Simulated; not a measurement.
# MgO (Fm-3m): B_O, q = +1, part 2 of 2

Aim: the structure, spin and electronic states of B_O in MgO (Fm-3m) with charge +1. The model is a cell of 54 host atoms with 1 O taken out and 1 B put in.

Plane-wave PAW DFT, r2SCAN; relaxation and single points of a defect supercell at fixed charge in a uniform background.

So far: Starting point; Relaxing the atoms, r2SCAN.

### Step 2. Relaxing the atoms, r2SCAN (continued)

Level of this step: plane-wave PAW DFT, r2SCAN; relaxation of all atoms of a defect supercell at fixed charge in a uniform background; PAW set soft_1.

The steps of the relaxation:

```tsv
step	energy less that of the first step (eV)	largest force component (eV/Å)
1	0.0000	3.9038
2	-1.7761	1.4402
3	-2.3929	0.7402
4	-2.5332	0.1775
5	-2.5671	0.0600
6	-2.5692	0.0228
7	-2.5690	0.0421
8	-2.5696	0.0039
```

Relaxation step 7 was tried and not accepted.

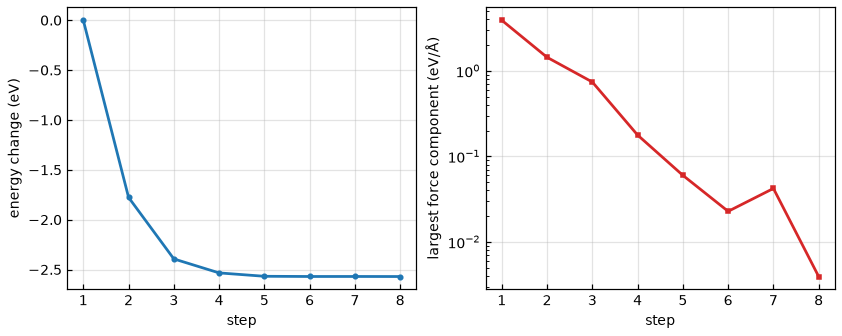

Energy and largest force along the relaxation.

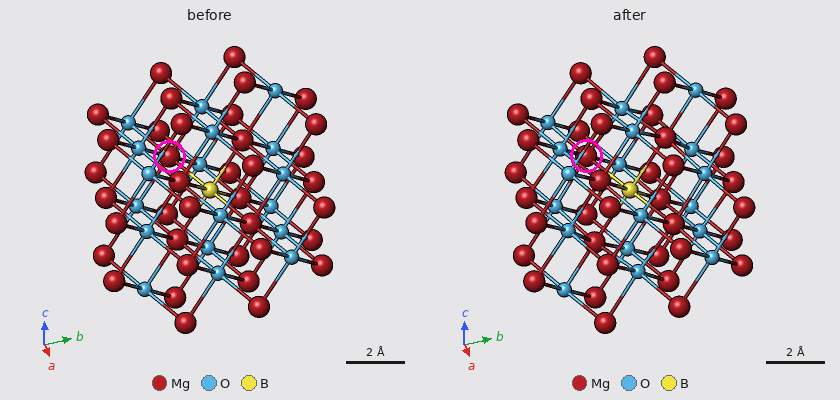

Before and after: the atoms that start within 5 Å of the centre. Mg29, which moves most, is ringed if it is among them.

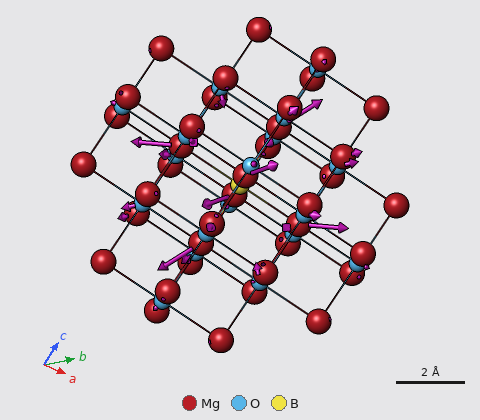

Displacements in the relaxation from the typed sites near the centre, exaggerated, the mean shift taken out; the longest in the cell stands for 0.18 Å.

The atoms that moved most (Å, from the sites as typed, ahead of the random displacement, the mean shift of all atoms taken out):

```tsv
atom	dx	dy	dz	length
Mg29	-0.073	-0.073	-0.152	0.184
Mg47	0.073	0.151	0.073	0.183
Mg35	0.151	0.073	0.073	0.183
Mg45	-0.151	-0.073	-0.073	0.183
Mg33	-0.073	-0.151	-0.073	0.183
Mg51	0.073	0.072	0.151	0.183
O22	-0.044	-0.018	-0.044	0.065
O30	0.044	0.044	0.018	0.065
```

The largest force component ends at 0.0039 eV/Å, within the tolerance of 0.02 eV/Å. The energy fell by 2.57 eV, counted from the randomly displaced start.

Neighbours of B28 at the end:

```tsv
atom	distance (Å)
Mg47	2.257
Mg29	2.257
Mg35	2.257
Mg45	2.258
Mg33	2.258
Mg51	2.258
O24	2.915
O12	2.916
O40	2.916
O16	2.917
O44	2.918
O32	2.918
```

### Step 3. Single point on the relaxed structure

Defect states can disperse in a cell of this size, so the energy is taken again at a 2×2×2 shifted mesh, on the relaxed structure. This run also reports how far each state near the gap is spread.

The sampling is now a 2×2×2 shifted mesh.

qp1.point/input.yaml

```yaml
crystal:
  checkpoint: "../qp1.relax_smeared.run"
  host: checkpoint
total_charge: 1
basis:
  ecutwfc: 500
  xc_grid: 2
hamiltonian:
  xc: r2scan
  pseudopotentials: { kind: paw, paw: { folder: soft_1 } }
kpoints:
  mp_grid: { grid: [2, 2, 2], shift: [0.5, 0.5, 0.5] }
scf:
  occupations: { method: fermi_dirac, width: 0.01 }
  max_iter: 60
output:
  forces: true
  eigenvalues: true
  charged_corrections:
    epsilon: 3.24
    static_epsilon: 10.37
    defect_position: [0.5, 0.5, 0.5]
  eigenstates: { localisation: true }
  populations: true
checkpoint:
  read: "../qp1.relax_smeared.run"
  write: "../qp1.point.run"
  compress: false
  write_wavefunctions: false
  write_every: 100000
```

The run is started by

```
dft run input.yaml --threads 4 --pin off --max-ram 15073MiB --backend cpu --events-out ev --progress --plain --runs-dir out
```

Numbers of over 12 decimals in the logs are rounded to 6 here.

Output:

```text
[...]
crystal.checkpoint: the structure is that of <dir>, a `relax` run, at its step 8: its result, under r2scan at a charge of 1 e; 54 atoms read, 0 with a starting moment; crystal.structure_sha256 for this input is
[...]
Crystal: 54 atoms, lattice volume = 502.776 Å³
Basis set: ecut = 500 eV, 12675 PW (Γ), exchange–correlation on 144×144×144 points (8 copies of the dense FFT grid, shifted against one another)
Bands: 268, of which v1, the nominal top of the filled ones, is band 214 counted from 1 (213 counted from 0)
Symmetry: 1 space group operations
[...]
k-points: 4 of 8 (time reversal used)
[...]
SCF iter   7: F=-67042.600442 eV  HF=-67042.600442 eV  |F-HF|=1.45e-8  |Δ(HF+E_count)|=   9.52e-8  Δρ=2.57e-6  dr2=2.57e-8  dr2_τ=2.72e-9  ethr=2.34e-11  ⟨swp⟩=7.5  Hψ=4377  notcnv=0
SCF 1 converged in 7 iterations: F = -67042.600442 eV  dr2 = 2.57e-8
[...]
SCF converged after 7 iterations
Free energy (F): -67042.600442 eV
[...]
Internal energy: -67042.600403 eV  (E = F + TS)
E sigma→0 (E₀):  -67042.600422 eV
Entropy (-TS):   -0.000038 eV (-0.001 meV/atom)
Fermi energy:    9.948851 eV
[...]
--- Forces (eV/Å), atoms counted from 1 ---
  atom   1  Mg    -0.00185727     0.00137993    -0.00065333
  atom   2  O      0.00544544     0.00321215     0.00204880
  [... 9 atoms left out ...]
  atom  12  O     -0.05209491    -0.00141132     0.05283769
  [... 3 atoms left out ...]
  atom  16  O     -0.05214303     0.05250700    -0.00069219
  [... 11 atoms left out ...]
  atom  28  B     -0.00010303    -0.00195315     0.00207841
  atom  29  Mg     0.04610824     0.04538761    -0.03030885
  [... 2 atoms left out ...]
  atom  32  O      0.00294144     0.05275698    -0.05289592
  atom  33  Mg     0.04352733    -0.03335029     0.04403062
  [... 1 atom left out ...]
  atom  35  Mg     0.03345745    -0.04393028    -0.04404276
  [... 9 atoms left out ...]
  atom  45  Mg    -0.03350569     0.04363888     0.04532020
  [... 1 atom left out ...]
  atom  47  Mg    -0.04631742     0.03204210    -0.04593340
  [... 3 atoms left out ...]
  atom  51  Mg    -0.04525972    -0.04430788     0.03254917
  [... 3 atoms left out ...]
  max |Σ_I F_I| component: 5.58e-3 eV/Å
--- Charged-cell corrections in eV (Makov–Payne, q = +1.000 e, ε = 3.240 of the electrons, 10.370 with the ions) ---
[...]
E_corr1          = +0.807157  (monopole, q²α_M/2εL)
  F Makov-Payne    = n/a  (the rows are of the electrons' constant alone; dft place-levels tells what screens the charge)
[...]
--- Band table (eV) ---
[...]
[... further k-points left out ...]
--- Löwdin populations: 54 sites ---
  site symbol       q [e]
     0     Mg      8.4242
     1      O      7.4153
  [... 9 atoms left out ...]
    11      O      7.3602
  [... 3 atoms left out ...]
    15      O      7.3605
  [... 11 atoms left out ...]
    27      B      4.2403
    28     Mg      8.4288
  [... 2 atoms left out ...]
    31      O      7.3606
    32     Mg      8.4289
  [... 1 atom left out ...]
    34     Mg      8.4289
  [... 9 atoms left out ...]
    44     Mg      8.4289
  [... 1 atom left out ...]
    46     Mg      8.4289
  [... 3 atoms left out ...]
    50     Mg      8.4289
  [... 3 atoms left out ...]
  spilling = 0.008346 (of n_electrons = 428.000000)
```

Run time: 50 s. Hardware: 4 threads of Arm Neoverse V2, shared host; peak memory 3.4 GiB.

Under r2SCAN at a 2×2×2 shifted mesh the largest force component on this structure is 0.06 eV/Å.

From eigenstates.tsv, first k-point; energies on the run's zero. The participation number counts the atoms that a state is spread over, of 54; bands count from 0.

```tsv
spin	band	energy (eV)	occupation	participation	largest share on	share
both	208	7.280	2.00	30.1	O54	0.05
both	209	7.317	2.00	23.3	O54	0.07
both	210	7.317	2.00	23.3	O2	0.07
both	211	7.559	2.00	25.8	O8	0.06
both	212	7.559	2.00	25.8	O4	0.06
both	213	9.839	2.00	3.1	B28	0.55
both	214	10.342	0.00	3.0	B28	0.56
both	215	10.343	0.00	3.0	B28	0.56
both	216	14.087	0.00	52.7	O2	0.02
both	217	15.892	0.00	51.8	O2	0.03
both	218	16.441	0.00	50.8	O22	0.03
```

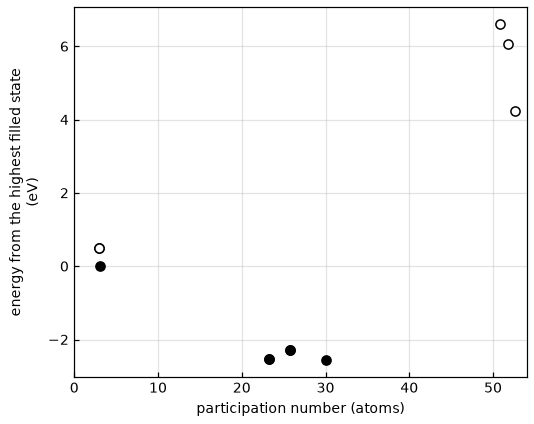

States next to the filling edge at the first k-point: energy against spread. Filled marks are occupied, open marks empty.

Under r2SCAN at the first k-point of a 2×2×2 shifted mesh, the highest filled state is spread over 3 of 54 atoms, and the lowest empty one, 0.50 eV above it, is spread over 3 of 54 atoms.

Löwdin populations of the atoms near the centre, and their excess over far atoms of the same element, which can also hold differences between inequivalent host sites (the log counts sites from 0):

```tsv
atom	distance from the centre (Å)	electrons	excess
B28	0.01	4.240	-
Mg33	2.24	8.429	-0.003
Mg29	2.25	8.429	-0.004
Mg45	2.25	8.429	-0.003
Mg35	2.26	8.429	-0.003
Mg51	2.26	8.429	-0.003
Mg47	2.27	8.429	-0.004
O16	2.91	7.360	-0.060
```

From the caveats of place-levels on the r2SCAN run of this state at a 2×2×2 shifted mesh, each cut to its opening words:

- charge +1: it parts from the run at its places by a charge that spreads by about 1.3 Å along one vector (1.3 Å or more is wide), by the spins about the atoms, where the [...]
- charge +1: its alignment with the host at atomic sites is doubtful: the cell is too small to show whether the defect's potential has decayed: take a larger one

### Step 4. What came out

| Quantity | Value |
| --- | --- |
| charge | +1 |
| total moment | none, the run has no spin polarisation |
| energy over the lowest state of this charge, uncorrected | 1.07 eV |
| energy gained in the first finished relaxation of this state as set up | 2.57 eV, from the randomly displaced start |
| largest displacement from the ideal sites | 0.18 Å |
| neighbours of B28 | Mg 2.26, Mg 2.26, Mg 2.26, Mg 2.26, Mg 2.26, Mg 2.26 Å |
| correction by place-levels, image charge and alignment (r2SCAN) | 0.26 eV |
| move of B28 off its site | 0.00 Å |
| highest filled state at the first k-point | spread over 3 of 54 atoms |
| lowest empty state at the first k-point | 0.50 eV above it, spread over 3 of 54 atoms |

What this shows: At charge +1 the cell relaxes by 2.57 eV from its start (a figure that depends in part on that start) in its first finished relaxation; after the last one (r2SCAN) atoms stand up to 0.18 Å from the ideal sites; at the first k-point the highest filled state is spread over 3 of 54 atoms and the lowest empty one lies 0.50 eV above it. place-levels (r2SCAN) holds charge +1 at 2 μB (lowest) and 0 μB (1.05 eV over the lowest), and puts (+1/0) at 1.72 eV above the valence top, with a gap of 5.68 eV. Another run of this charge, with another spin or start, lies 1.07 eV lower under r2SCAN at a 2×2×2 shifted mesh, so this is not the ground state. The energy fell by 2.570 eV from the randomly displaced start; against the sites as typed, Mg29 ends farthest off, by 0.18 Å, once the mean shift is taken out. Fixed occupations did not converge here, and a width of 0.01 eV did. Keep in mind: the images are only 8.9 Å apart; r2SCAN makes the gap too small and tends to spread out bound carriers.

[Logs are printed without paths, hosts, clocks, repeated set-up lines and the standing remarks that a program may print on its own settings, such as how far it seeks lower states.]

[Hosts, paths, dates, database ids (printed as entryN), source tags and the programs' standing remarks are cut or masked in the printed files.]

[A defect's name tells the site on which it was built; relaxed atoms can leave that site.]

[For some hosts the program warned that the k-mesh of the response run may be too coarse for force constants and the static dielectric constant; such warnings are not shown here.]
